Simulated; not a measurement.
# Charge states of Li_B in BP

Li on a B site (Li_B) in BP (F4̄3m), in a supercell of 54 atoms, by r²SCAN. Formation energies are given with chemical potentials of the pure elements. For B that is the B-rich limit. Other conditions shift all charge states alike, by an amount that depends on the compounds of Li too. Each straight piece belongs to one charge state, whose charge is the slope; dots mark the transition levels.

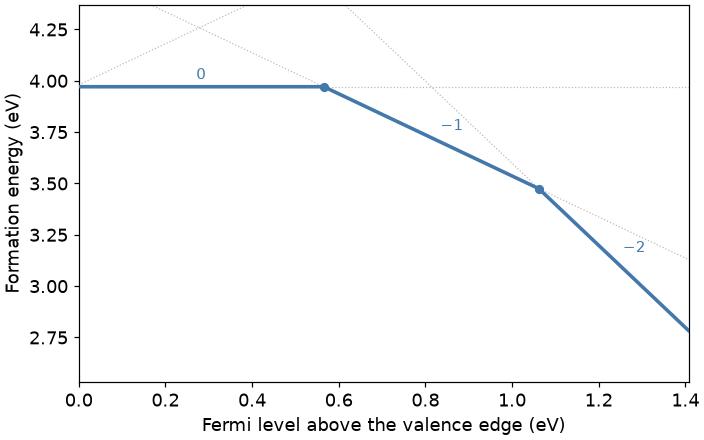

From the valence edge to the conduction edge the lowest charge state goes 0 → −1 → −2. The transition levels are ε(0/−1) = 0.57 eV and ε(−1/−2) = 1.06 eV above the valence edge. ε(+1/0) lies less than 0.2 eV outside the gap, too little to rule it out inside.

Charge states from +1 to −2 were run. The corrections for finite cell size reach 1.08 eV. The gap is 1.41 eV in r²SCAN, as a rule still less than the measured one. The chemical potential of Li is that of the pure element; where a compound with the host's elements holds it more firmly, the true limit is lower, which raises all these energies alike and leaves the levels alone.

Values given without a source come from calculations.

Wall times in the study that this comes from, which may hold more runs than are used here, all on 4 threads of Arm Neoverse V1, shared host:

| run | level | formula | atoms | charge | k-mesh | cutoff | runs | wall time |
| --- | --- | --- | --- | --- | --- | --- | --- | --- |
| relaxation of atoms | r2SCAN | LiB26P27 | 54 | -2 | 2×2×2 | 500 eV | 1 | 2.3 min |
| relaxation of atoms | r2SCAN, spin-polarised | LiB26P27 | 54 | -1 | 2×2×2 | 500 eV | 1 | 10 min |
| relaxation of atoms | r2SCAN | LiB26P27 | 54 | 0 | 2×2×2 | 500 eV | 1 | 3.8 min |
| relaxation of atoms | r2SCAN, spin-polarised | LiB26P27 | 54 | 0 | 2×2×2 | 500 eV | 1 | 6.6 min |
| relaxation of atoms | r2SCAN, spin-polarised | LiB26P27 | 54 | +1 | 2×2×2 | 500 eV | 2 | 7.1 to 8.8 min each |
| relaxation of atoms | r2SCAN | BP | 2 | 0 | 6×6×6 | 500 eV | 1 | 1.3 s |
| SCF, from a saved state | r2SCAN | LiB26P27 | 54 | -2 | 2×2×2 | 500 eV | 1 | 27 s |
| SCF and fields at the nuclei, from a saved state | r2SCAN, spin-polarised | LiB26P27 | 54 | -1 | 2×2×2 | 500 eV | 1 | 57 s |
| SCF, from a saved state | r2SCAN | LiB26P27 | 54 | 0 | 2×2×2 | 500 eV | 3 | 28 to 82 s each |
| SCF and fields at the nuclei, from a saved state | r2SCAN, spin-polarised | LiB26P27 | 54 | 0 | 2×2×2 | 500 eV | 1 | 63 s |
| SCF and fields at the nuclei, from a saved state | r2SCAN, spin-polarised | LiB26P27 | 54 | +1 | 2×2×2 | 500 eV | 2 | 57 s each |
| SCF and bands | r2SCAN | BP | 2 | 0 | 6×6×6 | 500 eV | 1 | 2.2 s |
| place-levels (post-processing) | r2SCAN | LiB26P27 | 54 | 0 | – | – | 1 | 0.6 s |

Each time is that of one step. Some steps read the files of earlier runs, which need not all be listed here.
